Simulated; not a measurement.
HfO2

The calculation's input:

```
crystal:
  lattice:
    - [5.118, 0.0, 0.0]
    - [0.0, 5.1857, 0.0]
    - [-0.8586630598, 0.0, 5.2138671406]
  atoms:
    - { symbol: Hf, position: [0.2755, 0.0397, 0.208] }
    - { symbol: Hf, position: [0.7245, 0.5397, 0.292] }
    - { symbol: Hf, position: [0.7245, 0.9603, 0.792] }
    - { symbol: Hf, position: [0.2755, 0.4603, 0.708] }
    - { symbol: O, position: [0.4487, 0.7581, 0.4801] }
    - { symbol: O, position: [0.5513, 0.2581, 0.0199] }
    - { symbol: O, position: [0.5513, 0.2419, 0.5199] }
    - { symbol: O, position: [0.4487, 0.7419, 0.9801] }
    - { symbol: O, position: [0.0742, 0.3316, 0.3467] }
    - { symbol: O, position: [0.9258, 0.8316, 0.1533] }
    - { symbol: O, position: [0.9258, 0.6684, 0.6533] }
    - { symbol: O, position: [0.0742, 0.1684, 0.8467] }
scf:
  occupations: { method: fixed }
output:
  forces: true
  stress: true
  eigenvalues: true
  write_density: true
  write_potential: true
  elf: true
  volumetric_format: npy
hamiltonian:
  xc: r2scan
basis:
  ecutwfc: 600
kpoints:
  mp_grid: { grid: [4, 4, 4] }
relax:
  f_tol: 0.003
  max_steps: 80
  cell: { stress_tol: 0.05 }
```

Run with:

```sh
dft run input.yaml --threads 6 --pin off --max-ram 16384MiB --backend cpu --events-out ev --progress --plain --runs-dir out
```

Below, planes, directions and counts refer to the conventional cell (a = 5.11 Å, b = 5.18 Å, c = 5.30 Å, α = 90.00°, β = 99.46°, γ = 90.00°).

The fields are those of the relaxed geometry.

Space group P2₁/c.

Theory: DFT r2SCAN, scalar-relativistic, plane waves, PAW.

The density is the valence pseudo-density of a PAW calculation; it isn't the true density close to the nuclei.

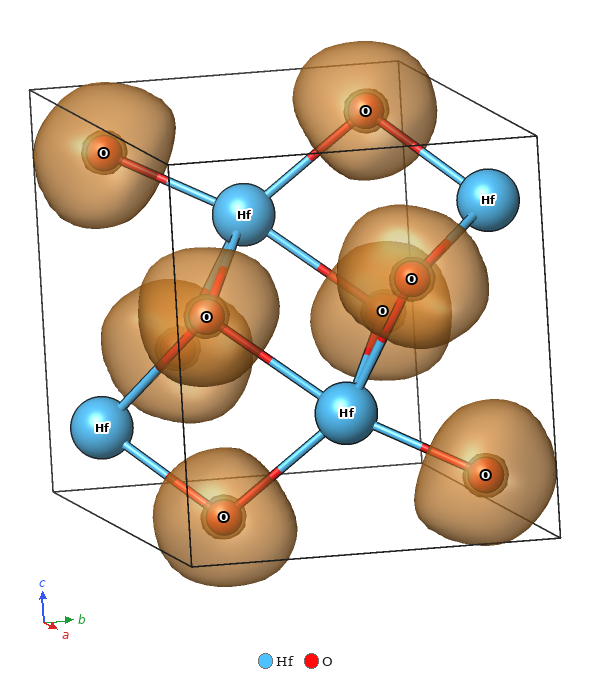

Figure 1. Isosurface of the ELF at 0.6 (orange), seen slightly off an axis. Core shells and regions of very low density are left out. Sticks mark near contacts.

Q: What do the ELF domains correspond to?

A: The surface consists of eight regions wrapped around O (the valence shell of each), counted in one cell of 12 atoms. Any copies at cell faces, edges or corners count once. Profiles from the grid: Hf–O (2.04 Å): the ELF peaks at about 0.85 in the valence shell of O, 0.6 Å from its nucleus, and drops to about 0.20 between the two atoms; no localised pair shows between them. Hf–O (2.14 Å): the ELF peaks at about 0.85 in the valence shell of O, 0.6 Å from its nucleus, and drops to about 0.15 between the two atoms (no shared electron pair shows on this line).

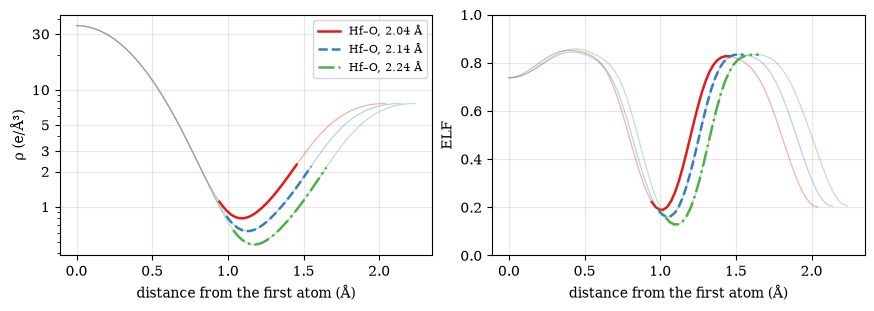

Figure 2. Valence pseudo-density and electron localisation function along straight lines between neighbouring atoms. Thin, pale parts lie inside the atomic spheres.

Q: Compare the contacts.

A: Hf–O (2.04 Å): ρ is about 0.86 e/Å³ halfway; the ELF peaks at about 0.85 in the valence shell of O, 0.6 Å from its nucleus, and drops to about 0.20 between the two atoms: no shared electron pair shows on this line.
Hf–O (2.14 Å): ρ is about 0.65 e/Å³ halfway; the ELF peaks at about 0.85 in the valence shell of O, 0.6 Å from its nucleus, and drops to about 0.15 between the two atoms; no shared electron pair shows on this line.
Hf–O (2.24 Å): ρ is about 0.5 e/Å³ halfway; the ELF peaks at about 0.85 in the valence shell of O, 0.6 Å from its nucleus, and drops to about 0.15 between the two atoms (no localised pair shows between them).

Q: Does the calculation make it a metal, or give it a gap?

A: It is gapped, with a Kohn–Sham gap of 4.6 eV on the k-point mesh (the band edges may lie off the mesh, which would make the gap smaller).

Cost: the r2SCAN cell relaxation behind this (12 atoms in its input) took 2.2 min of wall time on 6 threads of AMD EPYC 7R43 (Zen 3), with a peak memory of 1.6 GiB. The host was shared with other jobs. The program was a development build.
